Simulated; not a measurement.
# The crystal structure of KTaO₃

KTaO₃, cubic, space group Pm3̄m (No. 221), with a = 3.986 Å. This is the relaxed structure, by PBEsol.

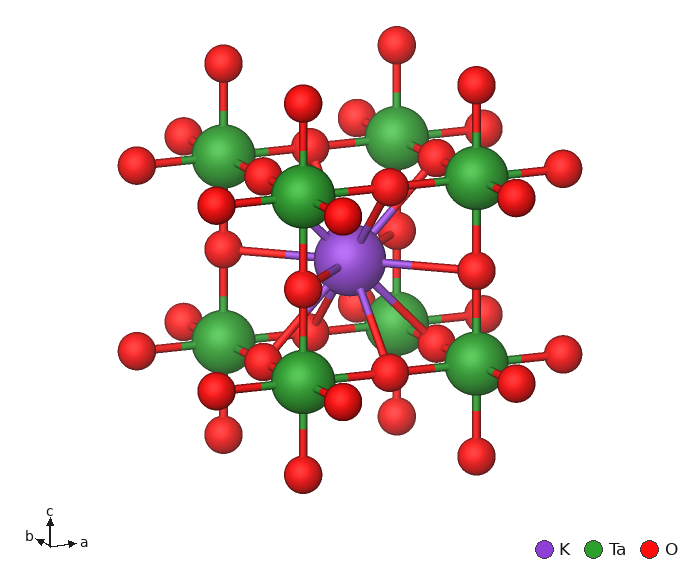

Atoms beyond the cell are drawn where they complete the neighbours of those inside.

Around each K lie twelve O, at the corners of a regular cuboctahedron, 2.82 Å away. Around each Ta lie six O, at the corners of a regular octahedron, 1.99 Å away. The KO₁₂ cuboctahedra share faces and corners with one another. The TaO₆ octahedra share corners with one another. Each O is bound to four K and two Ta. The bonds link all atoms into one three-dimensional net.

The conventional cell holds 1 formula unit in 63.3 Å³, which makes a density of 7.03 g/cm³.

Run time: 2.3 s on 4 threads of Arm Neoverse V2, shared host (cell relaxation, PBEsol, KTaO3, 5 atoms, k-mesh 7×7×7, cutoff 420 eV).
